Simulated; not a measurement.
# Single-point calculation of MoS$_{2}$ (charge −0.25)

System: MoS$_{2}$ (R3m, 3 atoms in the cell, total charge −0.25).
Method: DFT LDA, scalar-relativistic, plane waves, PAW, no spin polarisation.

The structure derives from an entry of the Crystallography Open Database. Figures and captions count atoms from 1; the log counts them from 0 in places.

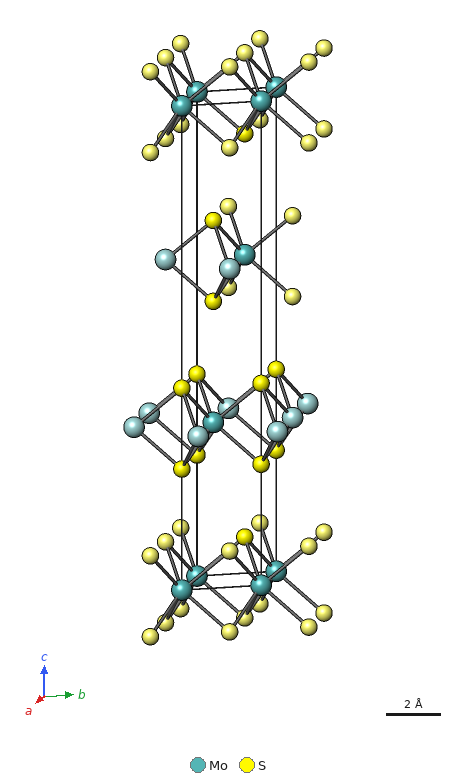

Fig. 1: The structure (ball-and-stick view of the cell 3 times as large as that of the calculation, set on its symmetry axes, seen slightly off an axis; neighbours outside the cell are drawn fainter). Near neighbours in the crystal (not all of them lie inside the picture): Mo has 6 S at 2.39 Å; S has 3 Mo at 2.39 Å.

**Results in brief**

- outcome: converged
- space group (tolerance 0.01 Å): R3m (160)
- electrons treated: 26.250
- free energy: −6581.8901 eV
- Fermi energy: 12.071 eV
- gap on the k-point mesh: none (metallic)
- pressure: −2.40 GPa
- largest force (length of the vector): 0.287 eV/Å
- hardware: 2 threads of Arm Neoverse N1, 98 GiB of memory available, shared host
- wall time: 58 s (CPU time 1.9 min)
- peak memory: 0.7 GiB

**Remarks**

The program warns: the k-point mesh lowers the symmetry that the run can use.

**The input**
```yaml
crystal:
  lattice:
    - [-1.58, 2.7366402759, 0.0]
    - [-3.16, 0.0, 0.0]
    - [-1.58, 0.9122134253, 6.15]
  atoms:
    - { symbol: Mo, position: [0.0, 0.0, 0.0] }
    - { symbol: S, position: [0.75, 0.75, 0.75] }
    - { symbol: S, position: [0.583, 0.583, 0.251] }
total_charge: -0.25
basis:
  ecutwfc: 500
  fft_grid_basis: typed
kpoints:
  mp_grid: { grid: [12, 12, 10] }
hamiltonian:
  xc: lda
  pseudopotentials: { kind: paw }
scf:
  occupations: { method: gaussian, width: 0.05 }
output:
  forces: true
  stress: true
  eigenvalues: true
  bader: true
  write_density: true
  volumetric_format: npy
```

Command:
```bash
dft run input.yaml --threads 2 --pin off --max-ram 4096MiB --backend cpu --events-out ev --progress --plain --runs-dir out
```

**Output**
```
Warning: crystal.symmetry: narrowed to the stabiliser of the k-point mesh — unitary ops 6 → 2; excluded 4 operations that carry a point of the 12×12×10 mesh (shift [0, 0, 0]) off the mesh (the run samples exactly the mesh kpoints.mp_grid names, as under crystal.symmetry.detect: false, and its converged state has the mesh's symmetry, not the crystal's; ε∞, the Born charges and the force constants of a linear response (`dielectric:` by the response, `phonons.method: dfpt`) are averaged over those of the crystal's operations that the state keeps within a tolerance, where `mesh_tensors`, `unaveraged_element` or `gamma_mean_max_change_ev_ang2` stands beside them; a row that `dielectric.field_direction` solves alone is averaged likewise, with nothing beside; a Γ-centred mesh of equal divisions is mapped onto itself by every operation and keeps the whole group, as does a half-shifted one under kpoints.further_shifts: images)
Engine: dft, aarch64-unknown-linux-gnu
Pseudopotentials: kind: paw
Pseudopotential: Mo, paw, valence charge 14, recommended cutoff 420 eV (normal), Mo.paw
Pseudopotential: S, paw, valence charge 6, recommended cutoff 420 eV (normal), S.paw
Functional definition: SPW92
  exchange = slater_x
  correlation = pw_c
Crystal: 3 atoms, lattice volume = 53.184 Å³
Basis set: ecut = 500 eV, 1349 PW (Γ)
Bands: 18, of which v1, the nominal top of the filled ones, is band 13 counted from 1 (12 counted from 0)
Symmetry: 2 space group operations
k-points: 398 of 1440 (time reversal used)
Non-local potential: Mo, projectors of the file, l = 0: 3, l = 1: 2, l = 2: 2, l = 3: 1
Non-local potential: S, projectors of the file, l = 0: 2, l = 1: 2, l = 2: 2
PAW form: soft (Blöchl's): semilocal exchange-correlation on the pseudo side does not see the compensation charge
PAW frozen core: Mo, regenerated for the run's functional, and the local potential with it (the file was generated under x = pbe(κ = 0.804, μ = 0.2195149727645171), c = pbe(β = 0.06672455060314922))
PAW frozen core: S, regenerated for the run's functional, and the local potential with it (the file was generated under x = pbe(κ = 0.804, μ = 0.2195149727645171), c = pbe(β = 0.06672455060314922))
PAW one-centre angular grid: Mo, 590 points (default); XC on 64 Gauss nodes
PAW one-centre angular grid: S, 110 points (default); XC on 64 Gauss nodes
Initial density: superposition of atomic densities (neutral atoms scaled as one to the charged cell's electrons: chi_scale 0, normalization atom), corrected by the library's trained network
Initial wavefunctions: pseudopotential atomic-orbital guess
Functional: x = slater, c = lda
SCF iter   1: F=—  HF=-6582.122506 eV  |F-HF|=—  |Δ(HF+E_count)|=         —  Δρ=3.00e-2  dr2=1.57e0  ethr=1.77e-3  ⟨swp⟩=5.8  Hψ=37971  notcnv=0
preconditioner: auto → LDOS  [metal: Δε(μ)=0.010 eV  Ē_g=9.221 eV  σ=0.050 eV  W_gap=0.12  n_scr=16 (ndim 8)  ℏωp=21.8 eV  f_vac=0.016  D(μ)=0.93/eV (n_scr^D=2)  β→1.0]
SCF iter   2: F=—  HF=-6582.059280 eV  |F-HF|=—  |Δ(HF+E_count)|=   6.32e-2  Δρ=2.96e-2  dr2=1.26e0  ethr=1.77e-3  ⟨swp⟩=3.7  Hψ=18053  notcnv=0  defer=266
SCF iter   3: F=—  HF=-6581.891255 eV  |F-HF|=—  |Δ(HF+E_count)|=   1.68e-1  Δρ=2.85e-3  dr2=9.67e-3  ethr=1.77e-3  ⟨swp⟩=2.7  Hψ=11600  notcnv=0  defer=240
SCF iter   4: F=—  HF=-6581.890196 eV  |F-HF|=—  |Δ(HF+E_count)|=   1.06e-3  Δρ=7.11e-4  dr2=3.49e-4  ethr=3.68e-5  ⟨swp⟩=1.8  Hψ=10634  notcnv=0  defer=230
SCF iter   5: F=—  HF=-6581.890093 eV  |F-HF|=—  |Δ(HF+E_count)|=   1.03e-4  Δρ=1.78e-4  dr2=2.40e-5  ethr=1.33e-6  ⟨swp⟩=2.0  Hψ=10441  notcnv=0  defer=230
SCF iter   6: F=—  HF=-6581.890093 eV  |F-HF|=—  |Δ(HF+E_count)|=   4.35e-7  Δρ=5.53e-5  dr2=1.76e-6  ethr=9.15e-8  ⟨swp⟩=2.5  Hψ=9975  notcnv=0  defer=230
SCF iter   7: F=-6581.890093 eV  HF=-6581.890093 eV  |F-HF|=2.94e-8  |Δ(HF+E_count)|=   3.59e-8  Δρ=1.38e-5  dr2=8.46e-8  ethr=3.81e-10  ⟨swp⟩=7.5  Hψ=35418  notcnv=0
SCF 1 converged in 7 iterations: F = -6581.890093 eV  dr2 = 8.46e-8
  greatest PAW one-centre occupation: 0.999 electrons in one spin orbital (limit 2), on the Mo atom at site 0 (counted from 0), in its partial waves of l = 0
SCF converged after 7 iterations
Free energy (F): -6581.890093 eV
Harris-Foulkes:  -6581.890093 eV  (|F-HF|=2.94e-8)
Internal energy: -6581.887698 eV  (E = F + TS)
E sigma→0 (E₀):  -6581.888895 eV
Entropy (-TS):   -0.002394 eV (-0.798 meV/atom)
Fermi energy:    12.071452 eV
--- Per-component energies (eV) ---
  E_band       = -154.707297
  E_kinetic    = 663.978988
  E_local      = -2000.491981  (includes V_loc(G=0)·N_el)
  E_nonlocal   = 207.513565
  E_hartree    = 771.411813
  E_xc         = -379.289452
  E_vxc        = -409.768490  (∫ρ·V_xc dr)
  E_paw        = -4227.387247  (= ΣΔE_a)
  E_vpaw       = -158.764330  (= ΣTr[D̂ρ^β])
  E_aug_tail   = 0.000003  (compensation charges beyond the density's cutoff)
  E_ewald      = -1618.402598
  E_core_change = 0.779211  (= ΣΔE_core)
  E_smearing   = -0.002394  (= −TS)
  E_closure    = 0.000000  (closes the sum)
  E_deformation_potential = -4.292211  (in the stress; not in F)
  Σ components = -6581.890093   (vs F -6581.890093, Δ=0.00e0)
--- Forces (eV/Å), atoms counted from 1 ---
  atom   1  Mo     0.00252815    -0.00145963     0.06393260
  atom   2  S     -0.00216019     0.00124718    -0.28665824
  atom   3  S     -0.00037520     0.00021662     0.22272658
  max |Σ_I F_I| component: 7.23e-6 eV/Å
--- Stress (GPa, compression-positive) ---
       -3.787939      -0.006681       0.002215
       -0.006681      -3.795654      -0.001279
        0.002214      -0.001278       0.374678
  P = ⅓ Tr σ = -2.4030 GPa (-24.030 kbar)
--- Band table (eV; the first three rows and the last of 398) ---
  k-point 0: bands = ["-50.3831", "-24.6291", "-24.3790", "-24.3785", "-4.2427", "-2.4899", "3.7852", "7.4324", "7.4325", "8.5639", "8.5641", "9.5978", "9.6769", "12.8988", "12.8989", "13.3383", "13.3384", "16.1951"]
  k-point 1: bands = ["-50.3831", "-24.6291", "-24.3790", "-24.3785", "-4.2232", "-2.5281", "3.8634", "7.4310", "7.4311", "8.5667", "8.5669", "9.0765", "10.1151", "12.9062", "12.9063", "13.3269", "13.3270", "16.2079"]
  k-point 2: bands = ["-50.3831", "-24.6291", "-24.3790", "-24.3785", "-4.1682", "-2.6308", "4.0818", "7.4272", "7.4273", "8.4762", "8.5739", "8.5741", "10.4831", "12.9269", "12.9269", "13.2960", "13.2961", "16.2383"]
  k-point 397: bands = ["-50.3404", "-24.7955", "-24.5432", "-24.4750", "-2.1807", "-1.8992", "4.0544", "5.2233", "5.8011", "6.8193", "8.5160", "9.2101", "9.3745", "12.5355", "12.9296", "14.2858", "14.3759", "15.9172"]
--- Bader charges: 3 sites ---
  site symbol  charge [e]  shift [e]
     0     Mo      1.0802     0.0024
     1      S     -0.6645     0.0012
     2      S     -0.6656     0.0012
  estimated error of the sums over rays = 7.5e-4 e
```

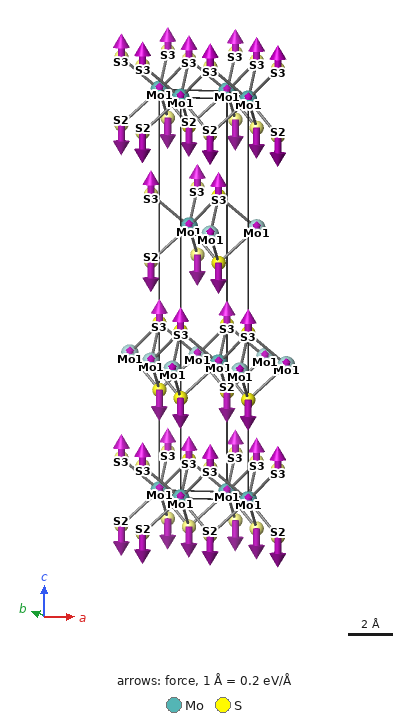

Fig. 2: Forces on the atoms as pink arrows (ball-and-stick view of the cell 3 times as large as that of the calculation, set on its symmetry axes, seen slightly off an axis; neighbours outside the cell are drawn fainter; atoms are numbered from 1 in the order of the input). The largest act on S2 (0.29 eV/Å); S3 (0.22 eV/Å). The geometry is not a stationary point of this energy.

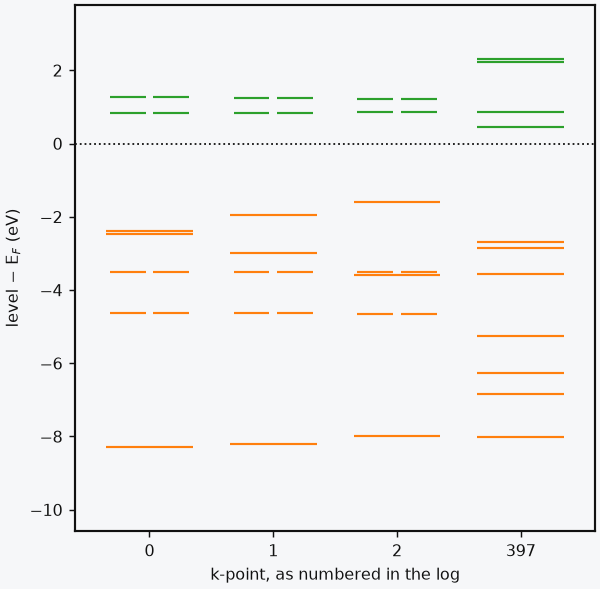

Fig. 3: Kohn–Sham levels near the Fermi level (dotted) at the few k-points that the log prints; levels within 0.02 eV of each other stand side by side. The system is metallic on the full mesh.
